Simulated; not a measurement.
**ESR parameters of Ba2CuTeO6**

What g values does Ba2CuTeO6 have, along which axes, and how far do they hang on the level of theory?

Calculated with an electronic-structure code; DFT, PBE+U, plane-wave PAW, PAW set soft_2, collinear spin, scalar-relativistic.

### Step 1. The starting structure

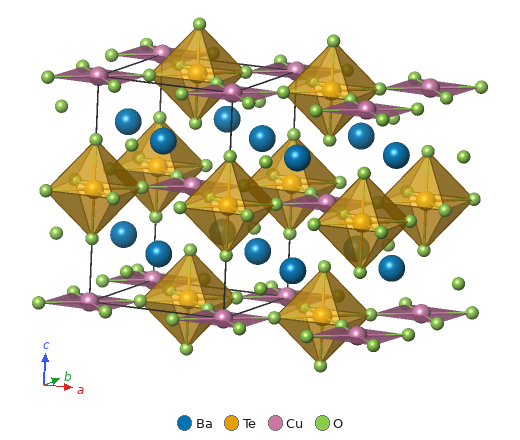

The starting structure, seen from a free direction (barium blue, tellurium orange, copper pink, oxygen green). 2×1×1 cells are drawn. This picture shows the conventional cell, with its axes. Some periodic images of atoms are drawn too.

The structure is an entry of the Crystallography Open Database.

The primitive cell that is run holds one Cu ion, whose images are parallel to it.

### Step 2. Spin density and spin-orbit coupling

One collinear run gives the spin density, also at the nuclei; a second pass then couples the two spin channels by spin-orbit coupling for several directions of the moment, which gives orbital moments and direction energies. U = 5 eV on Cu is meant to offset the tendency of semilocal functionals to spread the spin.

File input.yaml:

```yaml
crystal:
  lattice:
    - [-2.79515, 2.79515, 4.3213]
    - [2.79515, -2.79515, 4.3213]
    - [2.79515, 2.79515, -4.3213]
  atoms:
    - { symbol: Ba, position: [0.25, 0.75, 0.5] }
    - { symbol: Ba, position: [0.75, 0.25, 0.5] }
    - { symbol: Te, position: [0.5, 0.5, 0.0] }
    - { symbol: Cu, position: [0.0, 0.0, 0.0], spin: 1.0 }
    - { symbol: O, position: [0.719, 0.719, 0.0] }
    - { symbol: O, position: [0.281, 0.281, 0.0] }
    - { symbol: O, position: [0.737, 0.244, 0.981] }
    - { symbol: O, position: [0.756, 0.737, 0.493] }
    - { symbol: O, position: [0.263, 0.756, 0.019] }
    - { symbol: O, position: [0.244, 0.263, 0.507] }
magnetization:
  spin_polarized: true
kpoints:
  mp_grid: { grid: [5, 5, 5] }
scf:
  lower_state_search: "off"
  occupations: { method: fermi_dirac, width: 0.01 }
hamiltonian:
  xc: pbe
  hubbard: [{ species: Cu, l: d, u_eff: 5 }]
output:
  efg:
    contact_densities: true
    quadrupole_moments_barn: { Ba: 0.236, Cu: -0.22, O: -0.02558 }
  forces: true
  eigenstates:
    nscf_kmesh: { grid: [5, 5, 5] }
    top_band: c68
    magnetocrystalline_anisotropy:
      directions:
# [... lines on directions and stored grids left out ...]
```

Run with:

```
> dft run input.yaml --threads 2 --pin off --max-ram 5120MiB --backend cpu --events-out ev --progress --plain --runs-dir out
```

Numbers of over 12 decimals in the logs are rounded to 6 here.

Output:

```text
[...]
Te, Ba: output.efg is read without spin–orbit coupling, which moves field gradients at and beside such atoms by some per cent and up to a factor of two; PAW files take it under magnetization.noncollinear and magnetization.spin_orbit
Engine: dft, x86_64-unknown-linux-gnu
Pseudopotentials: kind: paw
Pseudopotential: Ba, paw, valence charge 10, recommended cutoff 420 eV (normal), Ba.paw
Pseudopotential: Te, paw, valence charge 16, recommended cutoff 420 eV (normal), Te.paw
Pseudopotential: Cu, paw, valence charge 19, recommended cutoff 420 eV (normal), Cu.paw
Pseudopotential: O, paw, valence charge 6, recommended cutoff 420 eV (normal), O.paw
Functional definition: PBE
  parameter kappa = 0.804
  parameter beta = 0.066725
  exchange = pbe_x(kappa = kappa, mu = beta*pi^2/3)
  correlation = pbe_c(beta = beta)
Crystal: 10 atoms, lattice volume = 135.047 Å³
Basis set: ecut = 420 eV, 2655 PW (Γ), exchange–correlation on 80×80×80 points (8 copies of the dense FFT grid, shifted against one another)
Bands: 56, of which v1, the nominal top of the filled ones, is band 46 counted from 1 (45 counted from 0)
Symmetry: 8 space group operations
Space group: I4/m (ITA 87), of the structure as read, at distance tolerance 5.1e-5 Å
Magnetic group: BNS 87.75 (UNI 735), of the structure as read, at distance tolerance 5.1e-5 Å
k-points: 21 of 125
Non-local potential: Ba, projectors of the file, l = 0: 3, l = 1: 2, l = 2: 2, l = 3: 2
Non-local potential: Te, projectors of the file, l = 0: 2, l = 1: 2, l = 2: 2, l = 3: 2
Non-local potential: Cu, projectors of the file, l = 0: 3, l = 1: 2, l = 2: 3, l = 3: 1
Non-local potential: O, projectors of the file, l = 0: 2, l = 1: 2, l = 2: 1
PAW form: soft (Blöchl's): semilocal exchange-correlation on the pseudo side does not see the compensation charge
PAW one-centre angular grid: Ba, 194 points (default); XC on 64 Gauss nodes
PAW one-centre angular grid: Te, 590 points (default); XC on 64 Gauss nodes
PAW one-centre angular grid: Cu, 590 points (default); XC on 64 Gauss nodes
PAW one-centre angular grid: O, 110 points (default); XC on 64 Gauss nodes
Initial density: superposition of atomic densities (chi_scale 0.1, normalization cell, long waves kept (reshape's long-wave potential 0.00 eV rms))
Starting moments: Σ|m| = 1 μB on 1 of 10 sites
Initial wavefunctions: pseudopotential atomic-orbital guess
Functional: x = pbe(κ = 0.804, μ = 0.219515), c = pbe(β = 0.066725)
SCF iter   1: F=—  HF=-28913.357575 eV  |F-HF|=—  |Δ(HF+E_count)|=         —  Δρ=4.66e-2 (↑3.85e-2 ↓4.66e-2)  dr2=1.06e1  dr2_m=9.02e-1  M=0.600 μB ∫|m|=0.624 μB  β_m=0.30  ethr=3.10e-3  ⟨swp⟩=8.7  Hψ=12111  notcnv=0
preconditioner: auto → Kerker (q_TF=auto, 2.555 Å⁻¹)  [metal: Δε(μ)=0.018 eV  Ē_g=12.531 eV  σ=0.010 eV  W_gap=0.41  n_scr=34 (ndim 8)  ℏωp=26.5 eV  f_vac=0.000  D(μ)=2.74/eV (n_scr^D=14)]
spin=Collinear: Kerker preconditioning applied to the charge; magnetization (m = ρ↑ − ρ↓) channel mixes plain (no charge-response kernel on spin).
SCF iter   2: F=—  HF=-28912.381849 eV  |F-HF|=—  |Δ(HF+E_count)|=   9.76e-1  Δρ=2.88e-2 (↑2.88e-2 ↓2.84e-2)  dr2=6.75e0  dr2_m=2.06e-1  M=0.800 μB ∫|m|=0.826 μB  β_m=0.30  ethr=3.10e-3  ⟨swp⟩=3.1  Hψ=3146  notcnv=0  defer=175
SCF iter   3: F=—  HF=-28910.755052 eV  |F-HF|=—  |Δ(HF+E_count)|=    1.63e0  Δρ=1.57e-2 (↑1.15e-2 ↓1.57e-2)  dr2=1.46e0  dr2_m=9.24e-2  M=0.898 μB ∫|m|=0.925 μB  β_m=0.30  ethr=3.10e-3  ⟨swp⟩=5.7  Hψ=4319  notcnv=0  defer=176
SCF iter   4: F=—  HF=-28910.270336 eV  |F-HF|=—  |Δ(HF+E_count)|=   4.85e-1  Δρ=1.01e-2 (↑1.01e-2 ↓7.81e-3)  dr2=3.45e-1  dr2_m=3.58e-2  M=0.994 μB ∫|m|=1.028 μB  β_m=1.00  ethr=1.60e-3  ⟨swp⟩=5.3  Hψ=4947  notcnv=0  defer=154
SCF iter   5: F=—  HF=-28910.286970 eV  |F-HF|=—  |Δ(HF+E_count)|=   1.66e-2  Δρ=6.01e-3 (↑4.94e-3 ↓6.01e-3)  dr2=2.22e-1  dr2_m=2.91e-3  M=1.000 μB ∫|m|=1.063 μB  β_m=1.00  ethr=3.79e-4  ⟨swp⟩=3.8  Hψ=4669  notcnv=0  defer=154
SCF iter   6: F=—  HF=-28910.342840 eV  |F-HF|=—  |Δ(HF+E_count)|=   5.59e-2  Δρ=1.49e-2 (↑4.13e-3 ↓1.49e-2)  dr2=3.05e-1  dr2_m=4.05e-2  M=0.971 μB ∫|m|=1.031 μB  β_m=0.30  ethr=2.44e-4  ⟨swp⟩=4.6  Hψ=4421  notcnv=0  defer=162
SCF iter   7: F=—  HF=-28910.322986 eV  |F-HF|=—  |Δ(HF+E_count)|=   1.99e-2  Δρ=1.89e-3 (↑1.60e-3 ↓1.89e-3)  dr2=8.75e-3  dr2_m=1.15e-4  M=1.000 μB ∫|m|=1.066 μB  β_m=1.00  ethr=2.44e-4  ⟨swp⟩=2.8  Hψ=3927  notcnv=0  defer=151
SCF iter   8: F=—  HF=-28910.341651 eV  |F-HF|=—  |Δ(HF+E_count)|=   1.87e-2  Δρ=1.72e-3 (↑1.37e-3 ↓1.72e-3)  dr2=5.16e-3  dr2_m=1.38e-3  M=1.000 μB ∫|m|=1.070 μB  β_m=1.00  ethr=9.62e-6  ⟨swp⟩=3.9  Hψ=4773  notcnv=0  defer=153
SCF iter   9: F=—  HF=-28910.355541 eV  |F-HF|=—  |Δ(HF+E_count)|=   1.39e-2  Δρ=2.45e-3 (↑8.25e-4 ↓2.45e-3)  dr2=1.11e-2  dr2_m=1.14e-3  M=1.000 μB ∫|m|=1.071 μB  β_m=1.00  ethr=5.67e-6  ⟨swp⟩=3.0  Hψ=4527  notcnv=0  defer=151
SCF iter  10: F=—  HF=-28910.367613 eV  |F-HF|=—  |Δ(HF+E_count)|=   1.21e-2  Δρ=2.24e-3 (↑1.04e-3 ↓2.24e-3)  dr2=1.18e-2  dr2_m=4.77e-4  M=1.000 μB ∫|m|=1.070 μB  β_m=1.00  ethr=5.67e-6  ⟨swp⟩=3.4  Hψ=4255  notcnv=0  defer=151
[...]
Mixer restart at iter 13: flushing history
spin-set hold released at iteration 13 (site moments contracting): the magnetisation degrees of freedom join the quasi-Newton model from the next iteration; the mixer history was flushed
SCF iter  14: F=—  HF=-28910.382921 eV  |F-HF|=—  |Δ(HF+E_count)|=   1.74e-3  Δρ=5.30e-4 (↑1.87e-4 ↓5.30e-4)  dr2=3.24e-4  dr2_m=1.31e-4  M=1.000 μB ∫|m|=1.068 μB  β_m=0.65  ethr=7.47e-7  ⟨swp⟩=2.0  Hψ=4124  notcnv=0  defer=161
SCF iter  15: F=—  HF=-28910.385515 eV  |F-HF|=—  |Δ(HF+E_count)|=   2.59e-3  Δρ=8.42e-4 (↑3.11e-4 ↓8.42e-4)  dr2=6.79e-4  dr2_m=3.78e-4  M=1.000 μB ∫|m|=1.068 μB  β_m=0.58  ethr=3.56e-7  ⟨swp⟩=2.7  Hψ=4287  notcnv=0  defer=161
SCF iter  16: F=—  HF=-28910.386917 eV  |F-HF|=—  |Δ(HF+E_count)|=   1.40e-3  Δρ=1.08e-3 (↑2.02e-4 ↓1.08e-3)  dr2=1.99e-3  dr2_m=2.66e-4  M=1.000 μB ∫|m|=1.067 μB  β_m=0.74  ethr=3.56e-7  ⟨swp⟩=2.2  Hψ=4205  notcnv=0  defer=161
SCF iter  17: F=—  HF=-28910.386636 eV  |F-HF|=—  |Δ(HF+E_count)|=   2.81e-4  Δρ=1.04e-4 (↑9.44e-5 ↓1.04e-4)  dr2=9.00e-5  dr2_m=4.82e-7  M=1.000 μB ∫|m|=1.066 μB  β_m=0.78  ethr=3.56e-7  ⟨swp⟩=3.2  Hψ=4803  notcnv=0  defer=162
SCF iter  18: F=—  HF=-28910.386644 eV  |F-HF|=—  |Δ(HF+E_count)|=   7.21e-6  Δρ=9.31e-5 (↑5.68e-5 ↓9.31e-5)  dr2=2.61e-5  dr2_m=1.64e-6  M=1.000 μB ∫|m|=1.066 μB  β_m=0.89  ethr=9.90e-8  ⟨swp⟩=2.0  Hψ=4228  notcnv=0  defer=161
SCF iter  19: F=—  HF=-28910.386645 eV  |F-HF|=—  |Δ(HF+E_count)|=   1.72e-6  Δρ=3.98e-5 (↑3.21e-5 ↓3.98e-5)  dr2=5.81e-6  dr2_m=6.05e-8  M=1.000 μB ∫|m|=1.066 μB  β_m=0.88  ethr=2.87e-8  ⟨swp⟩=2.0  Hψ=3693  notcnv=0  defer=161
SCF iter  20: F=—  HF=-28910.386644 eV  |F-HF|=—  |Δ(HF+E_count)|=   1.12e-6  Δρ=2.34e-5 (↑1.53e-5 ↓2.34e-5)  dr2=1.58e-6  dr2_m=9.87e-8  M=1.000 μB ∫|m|=1.066 μB  β_m=0.81  ethr=6.39e-9  ⟨swp⟩=2.0  Hψ=3846  notcnv=0  defer=161
SCF iter  21: F=—  HF=-28910.386644 eV  |F-HF|=—  |Δ(HF+E_count)|=   1.06e-7  Δρ=1.55e-5 (↑4.62e-6 ↓1.55e-5)  dr2=5.65e-7  dr2_m=4.99e-8  M=1.000 μB ∫|m|=1.066 μB  β_m=0.91  ethr=1.74e-9  ⟨swp⟩=2.0  Hψ=3789  notcnv=0  defer=161
SCF iter  22: F=-28910.386644 eV  HF=-28910.386644 eV  |F-HF|=1.99e-8  |Δ(HF+E_count)|=   5.21e-8  Δρ=2.13e-6 (↑2.02e-6 ↓2.13e-6)  dr2=2.34e-8  dr2_m=1.38e-10  M=1.000 μB ∫|m|=1.066 μB  ethr=1.10e-10  ⟨swp⟩=20.4  Hψ=23403  notcnv=0
SCF 1 converged in 22 iterations: F = -28910.386644 eV  dr2 = 2.34e-8
  greatest PAW one-centre occupation: 1.000 electrons in one spin orbital (limit 2), on the Cu atom at site 3 (counted from 0), in its partial waves of l = 0
NSCF: frozen V_eff on 21 k-points
Magnetocrystalline anisotropy: 0 of 21 k-points coupled
Magnetocrystalline anisotropy: 21 of 21 k-points coupled
SCF converged after 22 iterations
Magnetization: 1.0000 μB (46.0000 up, 45.0000 down)
Absolute magnetization: 1.0517 μB (∫|ρ↑−ρ↓|, with the PAW one-centre terms)
Spin contamination: 0.0020 ħ² per cell (⟨S²⟩ above its minimum at these occupations)
Per-site moments (μB) at R_I (Å): [(-0.000573916, 1.158284), (-0.000573916, 1.158284), (0.0094184, 0.780751), (0.668860, 0.827288), (0.034239, 0.780751), (0.034239, 0.780751), (0.054430, 0.804476), (0.054430, 0.804476), (0.054430, 0.804476), (0.054430, 0.804476)]
Free energy (F): -28910.386644 eV
Harris-Foulkes:  -28910.386644 eV  (|F-HF|=1.99e-8)
Internal energy: -28910.386644 eV  (E = F + TS)
E sigma→0 (E₀):  -28910.386644 eV
Fermi energy:    10.647698 eV
[...]
--- Forces (eV/Å), atoms counted from 1 ---
  atom   1  Ba     0.00000000     0.00000000     0.00000000
  atom   2  Ba     0.00000000     0.00000000     0.00000000
  atom   3  Te    -0.00000000     0.00000000    -0.00000000
  atom   4  Cu    -0.00000000     0.00000000     0.00000000
  atom   5  O      0.00000000    -0.00000000     0.72223347
  atom   6  O      0.00000000     0.00000000    -0.72223347
  atom   7  O     -0.27029562     0.22139182     0.00000000
  atom   8  O      0.22139182     0.27029562     0.00000000
  atom   9  O      0.27029562    -0.22139182     0.00000000
  atom  10  O     -0.22139182    -0.27029562     0.00000000
  max |Σ_I F_I| component: 2.21e-16 eV/Å
--- PAW observables at the nuclei: V_zz in 10²¹ V/m², potentials from the cell's mean, atoms counted from 1 ---
[...]
atom   3  Te V_zz =   -12.103918   η = 0.0000   by run symmetry: allowed
            electrostatic potential = -8648.513765 V   contact ρ = 1468617.082475 e/Å³   contact ρ_s (e/Å³): all electrons +1.142284, valence +1.107178
  atom   4  Cu V_zz =   -18.124930   η = 0.0000   by run symmetry: allowed   C_q = +96.4169 MHz
            electrostatic potential = -3758.315594 V   contact ρ = 147543.271599 e/Å³   contact ρ_s (e/Å³): all electrons -1.307604, valence +0.865305
[...]
atom   7  O  V_zz =   +13.590237   η = 0.0724   by run symmetry: allowed   C_q = -8.4059 MHz
            electrostatic potential = -628.174035 V   contact ρ = 2157.451421 e/Å³   contact ρ_s (e/Å³): all electrons +0.509839, valence +0.579957
  atom   8  O  V_zz =   +13.590237   η = 0.0724   by run symmetry: allowed   C_q = -8.4059 MHz
            electrostatic potential = -628.174035 V   contact ρ = 2157.451421 e/Å³   contact ρ_s (e/Å³): all electrons +0.509839, valence +0.579957
  atom   9  O  V_zz =   +13.590237   η = 0.0724   by run symmetry: allowed   C_q = -8.4059 MHz
            electrostatic potential = -628.174035 V   contact ρ = 2157.451421 e/Å³   contact ρ_s (e/Å³): all electrons +0.509839, valence +0.579957
  atom  10  O  V_zz =   +13.590237   η = 0.0724   by run symmetry: allowed   C_q = -8.4059 MHz
            electrostatic potential = -628.174035 V   contact ρ = 2157.451421 e/Å³   contact ρ_s (e/Å³): all electrons +0.509839, valence +0.579957
--- Band table (eV; the first three rows and the last of 42) ---
[...]
Occupation matrices written to <dir>
```

It took 1.9 min on 2 threads of Intel Xeon Platinum 8375C at 2.90GHz (Ice Lake), shared host; peak memory 0.93 GiB.

The cell carries 1.00 μB, S = 1/2 on each ion. Cu (atom 4) has 6 O at 2.01 to 2.43 Å round it and 0.67 μB in its sphere.

Energies and orbital moments by direction:

```tsv
direction	energy (meV)	orbital moment (μB)	on atom 4 (μB)
[1 0 0]	0.0000	0.0561	0.0571
[0 1 0]	0.0000	0.0561	0.0571
[0 0 1]	1.2485	0.1509	0.1621
[1 1 0]	0.0000	0.0561	0.0571
[1 0 1]	0.6214	0.1034	0.1095
[0 1 1]	0.6214	0.1034	0.1095
[1 1 1]	0.4136	0.0876	0.0921
```

With g(n) = 2.0023 + L(n)/S, L and S summed over the cell's ions (S = 1/2), fitted to a symmetric tensor and averaged over the point group, the principal values are:

```tsv
g	axis x	axis y	axis z
2.1145	1.00	0.00	0.00
2.1145	0.00	1.00	0.00
2.3042	0.00	0.00	1.00
```

For S = 1/2 there is no zero-field splitting, so the direction energies aren't used.

Isotropic hyperfine couplings from the spin density at the nuclei:

```tsv
atom	nucleus	atoms with this value	A_iso (MHz)
3	¹²⁵Te	1	-240.4
4	⁶³Cu	1	-229.6
7	¹⁷O	4	-45.7
1	¹³⁷Ba	2	-3.5
5	¹⁷O	2	0.8
```

The ion's own value rests on core polarisation and comes out too small in this program at this level.

### Step 3. The ladder

No level is known beforehand to be right for these quantities, so U and numerical settings are varied. Left out: PBE and LDA, where the moment isn't a whole number.

Times are on 2 threads of Intel Xeon Platinum 8375C at 2.90GHz (Ice Lake), shared host.

```tsv
run	mesh	time	moment (μB)	g₁	g₂	g₃	A_iso ⁶³Cu (MHz)	A_iso ¹²⁵Te (MHz)
PBE+U Cu 5 eV	5×5×5	1.9 min	1.00	2.1145	2.1145	2.3042	-229.6	-240.4
PBE+U Cu 7.5 eV	5×5×5	1.8 min	1.00	2.1336	2.1336	2.3363	-226.5	-286.4
PBE+U Cu 5 eV, coarser mesh	3×3×3	86 s	1.00	2.1136	2.1136	2.3037	-230.6	-200.2
```

### Step 4. A run with a fault

One setting is now spoilt on purpose, to see whether the program objects and how far the results move.

input.yaml, as its differences from that of step 2:

```diff
@@ -23,2 +23,3 @@
   occupations: { method: fermi_dirac, width: 0.01 }
+  max_iter: 5
 hamiltonian:
```

Output:

```text
[...]
Te, Ba: output.efg is read without spin–orbit coupling, which moves field gradients at and beside such atoms by some per cent and up to a factor of two; PAW files take it under magnetization.noncollinear and magnetization.spin_orbit
[... 11 set-up lines as in the run before ...]
Crystal: 10 atoms, lattice volume = 135.047 Å³
Basis set: ecut = 420 eV, 2655 PW (Γ), exchange–correlation on 80×80×80 points (8 copies of the dense FFT grid, shifted against one another)
[...]
SCF iter   3: F=—  HF=-28910.756121 eV  |F-HF|=—  |Δ(HF+E_count)|=    1.63e0  Δρ=1.57e-2 (↑1.14e-2 ↓1.57e-2)  dr2=1.43e0  dr2_m=9.26e-2  M=0.898 μB ∫|m|=0.924 μB  β_m=0.30  ethr=3.10e-3  ⟨swp⟩=12.9  Hψ=24771  notcnv=0
SCF iter   4: F=—  HF=-28910.274267 eV  |F-HF|=—  |Δ(HF+E_count)|=   4.82e-1  Δρ=1.00e-2 (↑1.00e-2 ↓7.80e-3)  dr2=3.48e-1  dr2_m=3.59e-2  M=0.994 μB ∫|m|=1.028 μB  β_m=1.00  ethr=1.57e-3  ⟨swp⟩=11.5  Hψ=22564  notcnv=0
SCF iter   5: F=—  HF=-28910.286981 eV  |F-HF|=—  |Δ(HF+E_count)|=   1.27e-2  Δρ=6.03e-3 (↑4.97e-3 ↓6.03e-3)  dr2=2.22e-1  dr2_m=2.87e-3  M=1.000 μB ∫|m|=1.063 μB  β_m=1.00  ethr=3.83e-4  ⟨swp⟩=8.1  Hψ=18048  notcnv=0
Occupation matrices written to <dir>
Error: did not converge after 5 iterations: dr2 = 2.22e-1 (threshold 1.00e-7), under the density mixer `msr1`, which `scf.mixing.algorithm: auto` chose by the deck's other keys (type `scf.mixing.algorithm: msr1` to keep it); raise `scf.max_iter`, which need not help a stalled SCF, or adjust the mixing (`scf.mixing`) or, under a smearing, its width (`scf.occupations.width`, in either direction: another width is another result); this SCF holds its density and magnetisation to the symmetry operations that it keeps, and cannot end on a state that breaks one of them: if the state sought breaks one, re-run with `crystal.symmetry.detect: [rest of the remark cut]
```

It took 11 s on 2 threads; peak memory 0.73 GiB.

The SCF did not converge, so its numbers describe nothing. The fault: the SCF is cut off. The fix: allow the SCF enough cycles.

### Step 5. Summary of results

```yaml
spin: S = 1/2 on Cu (as for Cu²⁺ d⁹), 6 O at 2.01 to 2.43 Å
g: ⊥ 2.1145, ∥ 2.3042
a_iso_on_te_atom_3: -240.4 MHz (¹²⁵Te)
a_iso_on_cu_atom_4: -229.6 MHz (⁶³Cu)
a_iso_on_o_atom_7: -45.7 MHz (¹⁷O)
a_iso_on_ba_atom_1: -3.5 MHz (¹³⁷Ba)
```

As a paramagnet of local spins, Ba2CuTeO6 has S = 1/2 on each ion and g = ⊥ 2.1145, ∥ 2.3042 (PBE+U Cu 5 eV); the run puts the contact coupling on Cu at -230 MHz. The shift is positive: in a shell more than half full the orbital moment adds to the spin. One large and two small shifts mark a hole in the d(x²−y²) orbital of a Jahn-Teller elongated octahedron. The mean g shift is +0.175 at U = 5 eV and +0.199 at U = 7.5 eV. The run with coarser mesh moves g by 0.0009. Over the levels the principal g values move by up to 0.0322. Forces of up to 0.7 eV/Å remain on the given positions, so the site's shape, and with it g and the couplings, may be off. Orbital moments are counted in the atomic spheres alone, and such calculations usually give late ions like this one too small a g shift. The contact coupling of a d ion comes from core polarisation, which the runs underestimate, at times by more than half, by the functional and perhaps by the program's treatment of the core; the orbital part of the hyperfine coupling isn't included. Contact couplings are scalar-relativistic, without spin-orbit terms, which matters on the heavy nuclei. The parallel pattern is a device, not a claim about the crystal's order. In it the couplings also hold the fields sent by neighbouring ions, which cancel in part in other patterns, so they aren't those of a dilute ion.

[Logs are printed without paths, hosts, clocks, repeated set-up lines and the standing remarks that a program may print on its own settings, such as how far it seeks lower states.]

[Hosts, paths, dates, database ids (printed as entryN), source tags and the programs' standing remarks are cut or masked in the printed files.]

[A later check with an all-electron program, on Mn²⁺ in one crystal, gave about the same coupling, so for Mn the shortfall against experiment is probably not the program's treatment of the core; other ions were not checked so.]
